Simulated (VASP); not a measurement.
# The band structure of SrIr₂, by element

SrIr₂, cubic, space group Fd3̄m (No. 227); a = 7.707 Å. A rev-vdW-DF2 calculation by VASP (5 × 5 × 5 k-points). The size of the dots shows how much of each state lies on each element, as shares of the weight projected on atoms.

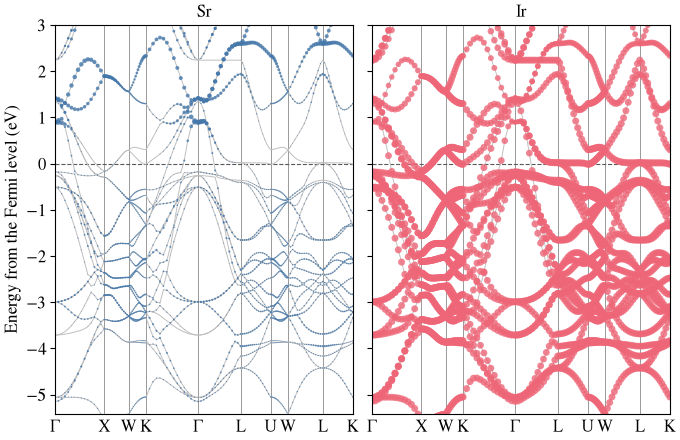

Within 0.3 eV of the Fermi level the states on these lines have 99 % of their weight on Ir and 1 % on Sr. The run leaves out spin–orbit coupling, which for Ir splits and shifts bands noticeably.

Measured cost: 1.7 min on 4 MPI ranks of Intel Xeon 6975P-C (Granite Rapids), shared host (VASP, SCF and bands, rev-vdW-DF2, SrIr2, 6 atoms, k-mesh 5×5×5, cutoff 400 eV).
